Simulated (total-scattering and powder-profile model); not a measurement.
# CuGe₂P₃: the same G(r) from short and from long data

CuGe₂P₃ (space group P3m1, No. 156), a = 3.863 Å and c = 9.320 Å (computed by DFT). G(r) was computed from the structure for X-rays, with the data cut at Q = 12, 16 and 27 Å⁻¹.

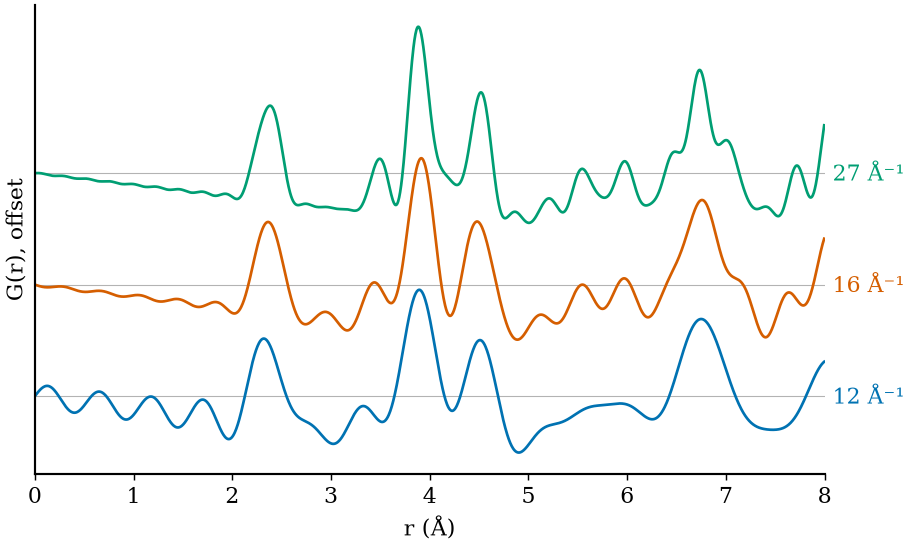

Two distances can be told apart only if they differ by about π/Q_max, which is 0.26 Å at 12 Å⁻¹ and 0.12 Å at 27 Å⁻¹. Thermal motion sets another limit: the pairs at the first distance alone give a peak about 0.17 Å wide, however far the data go. The cut also leaves ripples around every peak, with a period of about 2π/Q_max, 0.52 Å in the lowest curve. They are no distances, though they look like small peaks. Whether CuGe₂P₃ takes this structure at room conditions isn't tested here.
